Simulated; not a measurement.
# CH5 (doublet): from Hartree-Fock to the top rungs at distance H1–H2 along a hydrogen transfer = 0.745 Å, 6-31G, part 2 of 2

Gaussian basis; 6-31G, core rule «outside noble gas», up to 1 orbitals frozen. The steps go on from the part before.

**14. CASSCF and NEVPT2, 9 electrons in 9 orbitals**

The input, in.yaml:

```yaml
crystal:
  periodic: [false, false, false]
  atoms:
    - {symbol: H, position_ang: [-2.140888, 0.000000, 0.000000]}
    - {symbol: H, position_ang: [-1.395888, 0.000000, 0.000000]}
    - {symbol: C, position_ang: [0.237112, 0.000000, 0.000000]}
    - {symbol: H, position_ang: [0.237112, -1.080023, 0.000000]}
    - {symbol: H, position_ang: [0.237112, 0.540011, 0.935327]}
    - {symbol: H, position_ang: [0.237112, 0.540012, -0.935327]}
basis:
  gaussian: {orbitals: 6-31G}
magnetization: {spin_polarized: false, initial_magnetization: 1}
correlation: {method: sc_nevpt2, electrons: outside_noble_gas, active_space: {window: {electrons: 9, orbitals: 9}, shells: [{species: C, l: s, shell: 2}, {species: C, l: p, shell: 2}, {species: H, l: s, shell: 1}]}}
```

Command:

```bash
$ dft run in.yaml --threads 1 --pin off --events-out ev --progress --plain --max-ram 2393MiB
```

The log of the run:

```text
Functional definition: HF
  name "HF"
  cite "Fock, Z. Phys. 61, 126 (1930) doi:10.1007/BF01340294"
  parent pbe
  exchange = exact_x
  correlation = 0
440 factors; integrals over basis functions are off by at most 6.6e-8 eV
mean field evaluation 1: about -1105.2308 eV, gradient 1.3e1 eV
mean field evaluation 2: about -1105.2267 eV, gradient 1.3e1 eV
mean field evaluation 4: about -1105.9419 eV, gradient 1.6e0 eV
mean field evaluation 8: about -1105.9549 eV, gradient 2.9e-5 eV
mean field -1105.95491363 eV, -40.6430934327 hartree, gradient 1.6e-6 eV, S^2 0.750000; 0 other end points of the search recorded, 0 dependent functions left out
reference -1105.95491363 eV, -40.6430934327 hartree; 6, 5 occupied and 13, 14 virtual orbitals, 440 factors
state -1108.22383828 eV, -40.7264748757 hartree
state -1108.22383828 eV, -40.7264748757 hartree; corrected -1109.12390849 eV, -40.7595518460 hartree
Total energy: -1109.12390849 eV, -40.7595518460 hartree
Checks for a lower state left out: starts, orbital_swaps
```

Wall time 2.1 s (1 thread of Arm Neoverse V1, shared host).

From the report: 8,036 determinants; active occupations 1.98, 1.98, 1.98, 1.98, 1.00, 0.03, 0.02, 0.02, 0.02.

**15. Full CI**

Edit in.yaml of step 14 so:

```diff
@@ -12,2 +12,2 @@
 magnetization: {spin_polarized: false, initial_magnetization: 1}
-correlation: {method: sc_nevpt2, electrons: outside_noble_gas, active_space: {window: {electrons: 9, orbitals: 9}, shells: [{species: C, l: s, shell: 2}, {species: C, l: p, shell: 2}, {species: H, l: s, shell: 1}]}}
+correlation: {method: fci, electrons: outside_noble_gas}
```

Launched as before.

The log of the run:

```text
Functional definition: HF
  name "HF"
  cite "Fock, Z. Phys. 61, 126 (1930) doi:10.1007/BF01340294"
  parent pbe
  exchange = exact_x
  correlation = 0
440 factors; integrals over basis functions are off by at most 6.6e-8 eV
mean field evaluation 1: about -1105.2308 eV, gradient 1.3e1 eV
mean field evaluation 2: about -1105.2267 eV, gradient 1.3e1 eV
mean field evaluation 4: about -1105.9419 eV, gradient 1.6e0 eV
mean field evaluation 8: about -1105.9549 eV, gradient 2.9e-5 eV
mean field -1105.95491363 eV, -40.6430934327 hartree, gradient 1.6e-6 eV, S^2 0.750000; 0 other end points of the search recorded, 0 dependent functions left out
mean field evaluation 16: about -1106.0577 eV, gradient 1.3e0 eV
1 core orbitals not correlated: weight in the atoms' cores, before any rotation towards them, 1.000 or more for the frozen orbitals, at most 0.000 for the correlated occupied ones
reference -1105.95491363 eV, -40.6430934327 hartree; 5, 4 occupied and 13, 14 virtual orbitals, 440 factors
state -1109.40164254 eV, -40.7697583839 hartree
Total energy: -1109.40164254 eV, -40.7697583839 hartree
```

Run time: 79 s. Hardware: 1 thread of Arm Neoverse V1, shared host; peak memory 1.2 GiB.

From the report: 13,106,016 determinants, symmetry A'.

**16. Natural occupations**

Natural occupations of the FCI state about the gap (report; correlated orbitals 1 to 10): 1.977, 1.969, 1.969, 1.968, 0.994, 0.027, 0.023, 0.022, 0.022, 0.006. The count of effectively unpaired electrons, Σ n²(2 − n)², is 1.02; a single determinant of this spin has 1.

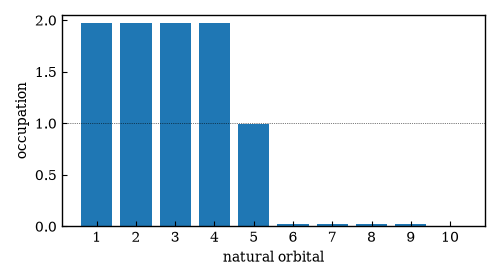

Natural occupations of the FCI state.

**17. All levels against the top one**

The yardstick is full CI for this spin, exact in this basis with these frozen cores. Rows without a time come out of other runs: HF, MP2 and CCSD of CCSD(T), CCSDT of CCSDT(Q), CASSCF and MRCISD of the multireference runs.

Differences are taken before rounding.

```csv
method,energy from the lowest RHF (meV),from FCI (meV),time
RHF,0.0,+3446.7,
UHF,-129.1,+3317.6,
RMP2,-2693.1,+753.6,
UMP2,-2720.8,+725.9,
CISD,-3249.3,+197.4,0.33 s
RCCSD,-3398.9,+47.8,
UCCSD,-3398.8,+47.9,
RCCSD(T),-3436.7,+10.0,0.91 s
UCCSD(T),-3436.3,+10.4,0.36 s
BCCD(T),-3436.2,+10.4,0.48 s
RCCSDT,-3444.1,+2.6,
UCCSDT,-3444.4,+2.3,
RCCSDT(Q),-3446.5,+0.2,2.7 s
UCCSDT(Q),-3446.8,-0.1,2.4 s
RCCSDTQ,-3446.6,+0.1,27 s
CASSCF pair,-519.0,+2927.7,
NEVPT2 pair,-2832.4,+614.3,0.21 s
CASSCF valence,-2268.9,+1177.8,
NEVPT2 valence,-3169.0,+277.7,2.1 s
MRCISD valence,-3416.3,+30.4,
MRCISD+Q valence,-3438.6,+8.0,3.5 s
MRCISD+Q(relaxed) valence,-3448.5,-1.8,4.6 s
FCI,-3446.7,0,79 s
```

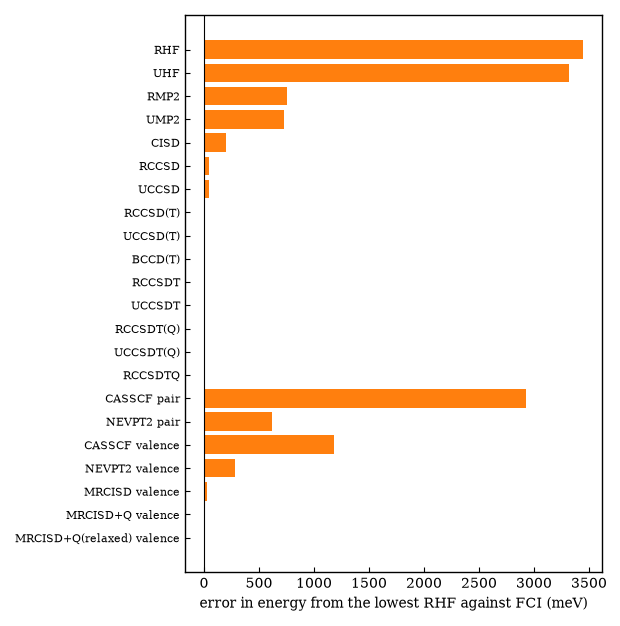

How far each level lands from FCI.

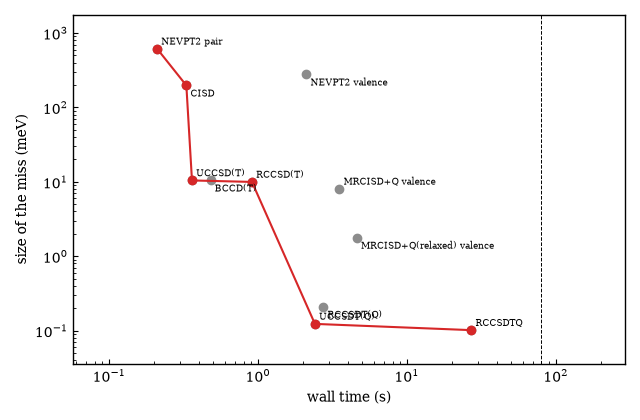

Accuracy for the time spent; red marks the levels that beat every quicker one drawn (of those quicker than the yardstick), and the dashed line is the time of FCI. Times are from a shared host.

Not comparable, so not listed: CASSCF and MRCISD+Q, 3 electrons in 3 orbitals (they don't share determinant, frozen orbitals or solution with the rows shown, or repeat one).

**18. Outcome**

This closing draws on all 2 parts.

| quantity | value |
| --- | --- |
| FCI below the RHF energy | -3.4467 eV |
| RMP2 from FCI | +753.6 meV |
| UMP2 from FCI | +725.9 meV |
| RCCSD from FCI | +47.8 meV |
| RCCSD(T) from FCI | +10.0 meV |
| UCCSD(T) from FCI | +10.4 meV |
| RCCSDT(Q) from FCI | +0.2 meV |
| UCCSDT(Q) from FCI | -0.1 meV |
| NEVPT2 pair from FCI | +614.3 meV |
| NEVPT2 valence from FCI | +277.7 meV |
| MRCISD+Q valence from FCI | +8.0 meV |
| levels within 1 kcal/mol (43 meV) | RCCSD(T), UCCSD(T), BCCD(T), RCCSDT, UCCSDT, RCCSDT(Q), UCCSDT(Q), RCCSDTQ, MRCISD valence, MRCISD+Q valence, MRCISD+Q(relaxed) valence |
| T1 diagnostic | 0.019 |
| effectively unpaired electrons | 1.02 |

**Reading.** RCCSD(T) lands +10.0 meV from the yardstick (0.3 % of the correlation energy). One determinant dominates. Of the multireference levels listed MRCISD+Q(relaxed) valence comes nearest in total energy (-1.8 meV), which doesn't show that its space is the better one. These misses are within one basis, not against nature; the frozen cores of restricted and unrestricted runs differ, which can shift their rows.

RCCSDTQ reaches 0.1 meV from the reference in 27 s, where FCI took 79 s; the quickest level in the cost chart, NEVPT2 pair, takes 0.21 s and misses by 614.3 meV.
